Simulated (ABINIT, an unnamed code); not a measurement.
## TePb (Fm-3m): modes at Γ and the response to a field

Wanted: the vibrations of TePb (Fm-3m) at Γ, by two programs.

Main program and level: ABINIT 10.8.3; DFT LDA, scalar-relativistic, plane waves, PseudoDojo stringent norm-conserving pseudopotentials.

The experiments to compare with:

For PbTe, rocksalt (melt-grown single-crystal fragment, about 42 um across, 125 K), “Correlated local dipoles in PbTe” (2017, arxiv:1709.02863) gives, by single-crystal x-ray diffraction: lattice constant a (cubic lattice constant a at 125 K) 6.4397 ± 0.0001 Å.

For PbTe, rock salt (bulk crystal, 300 K), “Lattice Properties of PbX (X = S, Se, Te): Experimental Studies and ab initio Calculations Including Spin-Orbit Effects” (2008, arxiv:0808.3152) quotes earlier work: infrared mode (TO at Gamma) 32 cm⁻¹ [soft, strongly temperature-dependent mode (18 cm-1 at 5 K); room-temperature value not …].

Most raw output is cut from this account.

In doubt: the program warns that the response may not be converged on this k-mesh (step 8), which bears on the force constants and all frequencies.

### Step 1. The structure

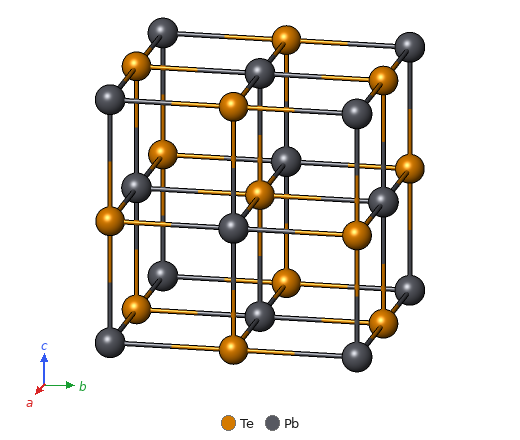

The starting structure, seen slightly off an axis (tellurium orange, lead dark grey). This picture shows the conventional cell, with its axes. Some periodic images of atoms are drawn too.

### Step 2. A probe with smearing

A first run with smearing and empty bands tells whether the crystal has a gap, which decides between fixed occupations and smearing later on.

Input file probe.abi:

```
# ground state
tolvrs 1.0d-08
prtden 1
prtwf 1

# basis, mesh and filling
ecut 47.0
ngkpt 6 6 6
nshiftk 1
shiftk 0.0 0.0 0.0
istwfk *1
occopt 7
tsmear 0.005
nband 32
nstep 100
diemac 9.0
prtebands 0
prtgsr 0
useylm 1

# cell and atoms
acell 3*1.0 Angstrom
rprim 
    0.0 3.231 3.231
    3.231 0.0 3.231
    3.231 3.231 0.0
ntypat 2
znucl 52 82
natom 2
typat 1 2
xred 
    0.5 0.5 0.5
    0.0 0.0 0.0
pp_dirpath "./pseudo"
pseudos "Te.upf, Pb.upf"
```

Command:

```bash
OMP_NUM_THREADS=1 mpirun -n 4 abinit probe.abi > probe.log
```

Numbers from this step:

* volume per atom: 33.73 Å³
* pressure: -1.998 GPa
* gap on the k-mesh: 0.6528 eV

A gap of 0.65 eV opens on this mesh, so the crystal is taken as an insulator; the printed pressure holds the stress of the finite basis too.

### Step 3. Relaxation

The harmonic expansion needs vanishing forces, and a free crystal bears no stress, so cell and atoms are brought to rest. Stress is more sensitive to the basis than forces are: the last 3 Ha under the cutoff are smoothed with ecutsm, and the cutoff is raised above that of the later runs.

Input file relax.abi:

```
# relaxation
ionmov 2
optcell 2
dilatmx 1.08
ntime 40
tolmxf 1.0d-05
tolvrs 1.0d-14
prtwf 0
prtden 0
chksymtnons 0

# basis, mesh and filling
ecut 57.0
ecutsm 3.0
ngkpt 6 6 6
nshiftk 1
shiftk 0.0 0.0 0.0
istwfk *1
occopt 1
nband 23
nstep 100
diemac 9.0
prtebands 0
prtgsr 0
useylm 1

# cell and atoms
acell 3*1.0 Angstrom
rprim 
    0.0 3.231 3.231
    3.231 0.0 3.231
    3.231 3.231 0.0
ntypat 2
znucl 52 82
natom 2
typat 1 2
xred 
    0.5 0.5 0.5
    0.0 0.0 0.0
pp_dirpath "./pseudo"
pseudos "Te.upf, Pb.upf"
```

Command:

```bash
OMP_NUM_THREADS=1 mpirun -n 4 abinit relax.abi > relax.log
```

The steps of the relaxation:

```csv
step,energy less that of the first step (eV),largest force (eV/Å),volume (Å³)
1,0.0000,0.0000,67.46
2,-0.0034,0.0000,67.11
3,-0.0135,0.0000,64.86
4,-0.0135,0.0000,64.98
5,-0.0135,0.0000,64.98
```

```csv
"conventional cell, symmetrised",before,after,change
a (Å),6.462,6.382,-1.2 %
b (Å),6.462,6.382,-1.2 %
c (Å),6.462,6.382,-1.2 %
volume (Å³/atom),33.73,32.49,-3.7 %
```

The relaxed structure:

```
Te Pb
1.0
     0.00000    3.19089    3.19089
     3.19089    0.00000    3.19089
     3.19089    3.19089    0.00000
Te Pb
1 1
Direct
  0.50000 0.50000 0.50000
  0.00000 0.00000 0.00000
```

Numbers from this step:

```yaml
volume_per_atom: 32.49 Å³
pressure: -1.19e-5 GPa
```

The volume changes by -3.7 % in this run and stands -3.7 % from the first cell.

### Step 4. Ground state

The response is built on these wavefunctions, so the potential is converged far more tightly than an energy would need. The mesh is shifted off Γ, since shifted meshes converge sums over the zone faster.

Input file gs.abi:

```
# ground state
tolvrs 1.0d-16
prtden 1
prtwf 1

# basis, mesh and filling
ecut 47.0
ngkpt 4 4 4
nshiftk 4
shiftk 
    0.5 0.5 0.5
    0.5 0.0 0.0
    0.0 0.5 0.0
    0.0 0.0 0.5
istwfk *1
occopt 1
nband 23
nstep 100
diemac 9.0
prtebands 0
prtgsr 0
useylm 1

# cell and atoms
acell 3*1.0 Angstrom
rprim 
    0.0 3.190889435 3.190889435
    3.190889435 0.0 3.190889435
    3.190889435 3.190889435 0.0
ntypat 2
znucl 52 82
natom 2
typat 1 2
xred 
    0.5 0.5 0.5
    0.0 0.0 0.0
pp_dirpath "./pseudo"
pseudos "Te.upf, Pb.upf"
```

Command:

```bash
OMP_NUM_THREADS=1 mpirun -n 4 abinit gs.abi > gs.log
```

Read from the output:

```
pressure : -0.2987 GPa
```

The cell stands at -0.30 GPa: the relaxation ran with a smoothed and higher cutoff and on another k mesh.

### Step 5. The gap at rest

Empty bands on the ground state's density check that the gap assumed so far is there in this cell.

Input file gap.abi:

```
# empty bands on the ground state's density
iscf -2
getden_filepath "gso_DEN"
tolwfr 1.0d-12
nbdbuf 2
prtwf 0

# basis, mesh and filling
ecut 47.0
ngkpt 6 6 6
nshiftk 1
shiftk 0.0 0.0 0.0
istwfk *1
occopt 1
nband 27
nstep 100
diemac 9.0
prtebands 0
prtgsr 0
useylm 1

# cell and atoms
acell 3*1.0 Angstrom
rprim 
    0.0 3.190889435 3.190889435
    3.190889435 0.0 3.190889435
    3.190889435 3.190889435 0.0
ntypat 2
znucl 52 82
natom 2
typat 1 2
xred 
    0.5 0.5 0.5
    0.0 0.0 0.0
pp_dirpath "./pseudo"
pseudos "Te.upf, Pb.upf"
```

Command:

```bash
OMP_NUM_THREADS=1 mpirun -n 4 abinit gap.abi > gap.log
```

Numbers from this step:

| Item | Value |
| --- | --- |
| gap on the k-mesh | 0.5728 eV |

In this cell the gap on the mesh is 0.57 eV, direct, so fixed occupations hold.

### Step 6. Zone-centre response

The derivative of the wavefunctions by k comes first, since the response to a field is built on it; then the field and the displacements that symmetry doesn't supply are solved at q = 0.

It reads the wavefunctions written in step 4.

Input file dfpt_gamma.abi:

```
ndtset 2

# common to the responses
getwfk_filepath "gso_WFK"
kptopt 2
nqpt 1
qpt 0.0 0.0 0.0
asr 0
chneut 0

# d/dk
rfelfd1 2
rfdir1 1 1 1
iscf1 -3
tolwfr1 1.0d-20

# displacements, field
rfphon2 1
rfatpol2 1 2
rfdir2 1 1 1
rfelfd2 3
getddk2 1
tolvrs2 1.0d-10
prtwf2 0

# basis, mesh and filling
ecut 47.0
ngkpt 4 4 4
nshiftk 4
shiftk 
    0.5 0.5 0.5
    0.5 0.0 0.0
    0.0 0.5 0.0
    0.0 0.0 0.5
istwfk *1
occopt 1
nband 23
nstep 100
diemac 9.0
prtebands 0
prtgsr 0
useylm 1

# cell and atoms
acell 3*1.0 Angstrom
rprim 
    0.0 3.190889435 3.190889435
    3.190889435 0.0 3.190889435
    3.190889435 3.190889435 0.0
ntypat 2
znucl 52 82
natom 2
typat 1 2
xred 
    0.5 0.5 0.5
    0.0 0.0 0.0
pp_dirpath "./pseudo"
pseudos "Te.upf, Pb.upf"
```

Command:

```bash
OMP_NUM_THREADS=1 mpirun -n 4 abinit dfpt_gamma.abi > dfpt_gamma.log
```

This step gave:

- miss of the charge sum rule: 0.1408 e
- largest acoustic frequency at the zone centre before the sum rule: 1.7 cm⁻¹
- highest optical zone-centre mode (no LO-TO term): 45.21 cm⁻¹
- lowest optical zone-centre mode: 45.21 cm⁻¹
- mean high-frequency dielectric constant: 31.09
- largest Born charge in size (third of the trace): 5.772 e

Born charge (rows field, columns displacement), before the sum rule (e), principal values of the symmetric part by kind of site:

```csv
atom,atoms with these values,low,middle,high,mean
Te1,1,-5.63,-5.63,-5.63,-5.63
Pb2,1,5.77,5.77,5.77,5.77
```

In full for Pb2:

```
5.77 0.00 0.00
0.00 5.77 0.00
0.00 0.00 5.77
```

High-frequency dielectric tensor:

```
31.09  0.00  0.00
 0.00 31.09  0.00
 0.00  0.00 31.09
```

The acoustic modes at Γ come out as far as 1.7 cm⁻¹ from zero, where they should vanish, a small numerical error; the Born charges miss their sum rule by 0.14 e, too much: mesh or cutoff is short for the field response.

### Step 7. Zone-centre analysis

anaddb reads the merged derivatives, imposes the acoustic sum rule and charge neutrality, and adds the LO-TO term along chosen directions.

Input file anaddb.abi:

```
ddb_filepath "gamma_DDB"
output_file "anaddb.abo"
outdata_prefix "anaddb"
asr 1
chneut 1
enunit 2
eivec 1
nph1l 1
qph1l 0.0 0.0 0.0 1.0
dieflag 1
nph2l 3
qph2l 
    1.0 0.0 0.0 0.0
    0.0 0.0 1.0 0.0
    1.0 1.0 1.0 0.0
```

Input file mrgddb.in:

```
gamma_DDB
merged
2
dfpt_gammao_DS2_DDB
gso_DDB
```

Command:

```bash
mrgddb < mrgddb.in > mrgddb.log
OMP_NUM_THREADS=1 anaddb anaddb.abi > anaddb.log
```

Numbers from this step:

```
highest optical zone-centre mode (no LO-TO term) : 45.17 cm⁻¹
lowest optical zone-centre mode                  : 45.17 cm⁻¹
mean static dielectric constant                  : 183.9
highest mode moved by the LO-TO term             : 109.8 cm⁻¹
```

No LO-TO term; unit eigenvectors of the mass-weighted matrix, from anaddb's displacements. The modes at Γ (shares of kinetic energy by element, %):

```csv
mode,frequency (cm⁻¹),symmetry,Te %,Pb %
1,0.0,acoustic,38,62
2,0.0,acoustic,38,62
3,0.0,acoustic,38,62
4,45.2,T1u,62,38
5,45.2,T1u,62,38
6,45.2,T1u,62,38
```

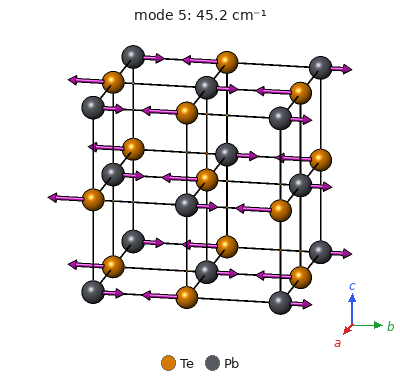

Displacement patterns of mode 5 at Γ; arrows are exaggerated. Some periodic images of atoms are drawn too.

Trace of the oscillator strength, degenerate modes summed. Infrared lines, with heights relative to the strongest:

```csv
position (cm⁻¹),lines merged,"IR intensity, relative"
45,3,100
```

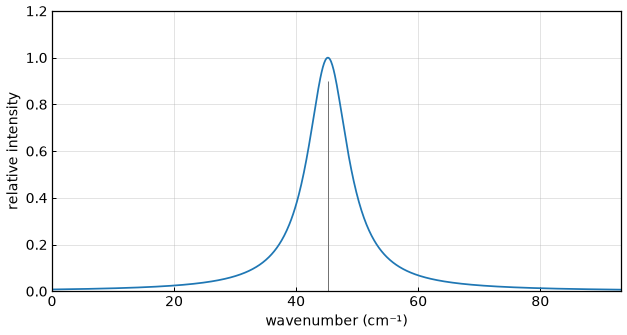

The infrared spectrum, broadened with Lorentzians of width 8 cm⁻¹; bars mark the lines.

Static dielectric tensor (ions relaxed, fixed cell):

```
183.9   0.0   0.0
  0.0 183.9   0.0
  0.0   0.0 183.9
```

Before neutrality was imposed the Born charges missed it by 0.14 e, so ε₀, the LO modes and the intensities above are not converged in mesh or cutoff.

### Step 8. Cross-check with the unnamed code

The same cell goes through another code, with its own cutoff. The files are of one family, but the unnamed code's library holds files of its own making for some heavy elements, so those for Pb and Te may differ. Its k mesh is centred on Γ.

This step: DFT LDA, scalar-relativistic, plane waves, norm-conserving pseudopotentials of its library (PseudoDojo's, some remade) (unnamed code).

Input file input.yaml:

```yaml
crystal:
  lattice:
    - [0.0, 3.1908894347, 3.1908894347]
    - [3.1908894347, 0.0, 3.1908894347]
    - [3.1908894347, 3.1908894347, 0.0]
  atoms:
    - { symbol: Te, position: [0.5, 0.5, 0.5] }
    - { symbol: Pb, position: [0.0, 0.0, 0.0] }
kpoints:
  mp_grid: { grid: [8, 8, 8] }
hamiltonian:
  xc: lda
  pseudopotentials: { kind: nc, accuracy: standard }
scf:
  occupations: { method: fixed }
output:
  eigenvalues: true
phonons:
  method: dfpt
  dielectric: true
  rigid_motions: translations
```

Command:

```bash
dft run input.yaml --threads 4 --pin off --max-ram 16384MiB --backend cpu --events-out ev --progress --plain --runs-dir out
```

The job ended after 67 s (4 threads; peak memory 1.6 GiB; 4.1 min of CPU time).

Read from the output:

```
gap on the k-mesh                                : 0.5814 eV
sum-rule residual before enforcement             : 3.65e-4 eV/Å²
miss of the charge sum rule                      : 0.002997 e
estimated error of the dielectric tensor         : 0.1552
estimated error of the Born charges              : 0.03582 e
highest optical zone-centre mode (no LO-TO term) : 44.08 cm⁻¹
lowest optical zone-centre mode                  : 44.08 cm⁻¹
mean high-frequency dielectric constant          : 32.64
largest Born charge in size (third of the trace) : 6.018 e
mean static dielectric constant                  : 211.4
highest mode moved by the LO-TO term             : 112.2 cm⁻¹
```

Transverse modes. Infrared lines, with heights relative to the strongest:

```csv
position (cm⁻¹),label,"IR intensity ((D/Å)²/amu), degenerate modes summed, relative"
44,T1u,100
```

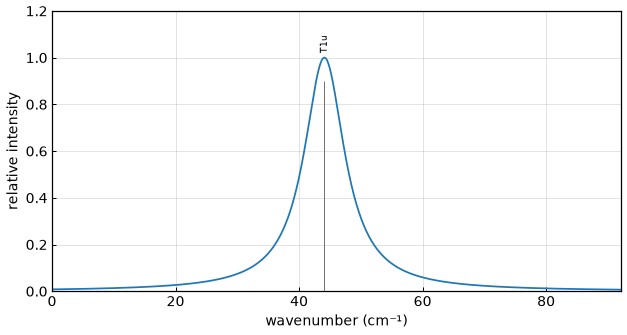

The infrared spectrum, broadened with Lorentzians of width 8 cm⁻¹; bars mark the lines.

The log warns that the force constants on this k mesh are to be taken as unconverged.

### Step 9. Side by side: ABINIT PseudoDojo and the unnamed code, library NC

Numbers from this step:

```yaml
root_mean_square_difference: 1.09 cm⁻¹
largest_difference: 1.09 cm⁻¹
```

Frequencies side by side, by row:

```csv
q (reciprocal lattice),mode,ABINIT PseudoDojo (cm⁻¹),"unnamed code, library NC (cm⁻¹)"
0 0 0,1,0,0
0 0 0,2,0,0
0 0 0,3,0,0
0 0 0,4,45.17,44.08
0 0 0,5,45.17,44.08
0 0 0,6,45.17,44.08
```

The two runs side by side. Further quantities:

```csv
quantity,ABINIT PseudoDojo,"unnamed code, library NC"
mean ε∞,31.09,32.64
"largest Born charge in size (e; the first before, the second after the charge sum rule)",5.772,6.018
summed IR intensity ((D/Å)²/amu),28.49,31.74
```

At the zone centre the largest difference (acoustic modes at Γ apart) is 2 % of the highest mode; ε∞ differs by 4.8 %.

### Step 10. Results

- space group after relaxation: Fm-3m
- volume per atom: 32.5 Å³
- highest optical zone-centre mode (no LO-TO term): 45.2 cm⁻¹
- highest mode moved by the LO-TO term (probably not converged in the k mesh): 109.8 cm⁻¹
- mean high-frequency dielectric constant (probably not converged in the k mesh): 31.1
- largest Born charge in size (third of the trace) (probably not converged in the k mesh): 5.77 e
- mean static dielectric constant (probably not converged in the k mesh): 183.9
- imaginary optical modes at the zone centre (no q mesh in this session): none
- largest difference from the unnamed code, library NC: 1.09 cm⁻¹

In words: At the LDA level the optical modes of TePb (Fm-3m) at the zone centre (no LO-TO term) lie at 45 cm⁻¹. Along the directions run, the highest mode that the macroscopic field moves lies at 110 cm⁻¹. Lattice motion raises the mean dielectric constant from 31.09 to 183.9. The Born charges miss their sum rule by 0.14 e, a sign that the k mesh or the cutoff is short for the field response. ε∞, the Born charges and what follows from them are probably not converged in the k mesh. The Lyddane-Sachs-Teller relation holds: (ωLO/ωTO)² is 5.91 and ε₀/ε∞ is 5.91. ABINIT PseudoDojo and the unnamed code, library NC differ by 1.1 cm⁻¹ in the root mean square and by 1.1 cm⁻¹ at most, 2.4 % of the highest mode compared (acoustic modes at Γ left out); the two use different potentials, and the cell was not relaxed for the second set. The highest LO mode, which hangs on the field response, is 110 against 112 cm⁻¹. The mean ε∞ is 31.09 against 32.64: the first is summed on the ground state's k mesh, while the unnamed code refines the mesh of its field response, and the potentials differ. These are harmonic frequencies at zero temperature: anharmonic shifts and linewidths and thermal expansion are left out. Spin-orbit coupling is left out, which can matter for the heavy elements here. The unnamed code's log warns that force constants on this k mesh are to be taken as unconverged.

Comparison with the measured values:

| quantity | measured | LDA PseudoDojo norm-conserving, ABINIT |
| --- | --- | --- |
| lattice constant a (Å) | 6.4397 | 6.382 (-0.9 %) |
| infrared mode, TO at Gamma (cm⁻¹) | 32 | 45 (+41.3 %) |

Measured values from arxiv:1709.02863 (2017) and arxiv:0808.3152 (2008).

How well it matches: The lattice constant a is off by -0.9 %: fair agreement. The infrared mode is off by +41.3 %. The grades are ours: good and fair within 0.7 and 1.5 % for the lattice constant a and 3 and 7 % for the infrared mode. For lattice constants and infrared mode the calculation has a static lattice, without zero-point motion or thermal expansion (measured at up to 300 K). Limits of convergence are named above.

[Host names and launcher messages were left out of these logs when they were recorded.]

[Logs are printed without paths, hosts, clocks, repeated set-up lines and the standing remarks that a program may print on its own settings, such as how far it seeks lower states.]

[Hosts, paths, dates, database ids (printed as entryN), source tags and the programs' standing remarks are cut or masked in the printed files.]
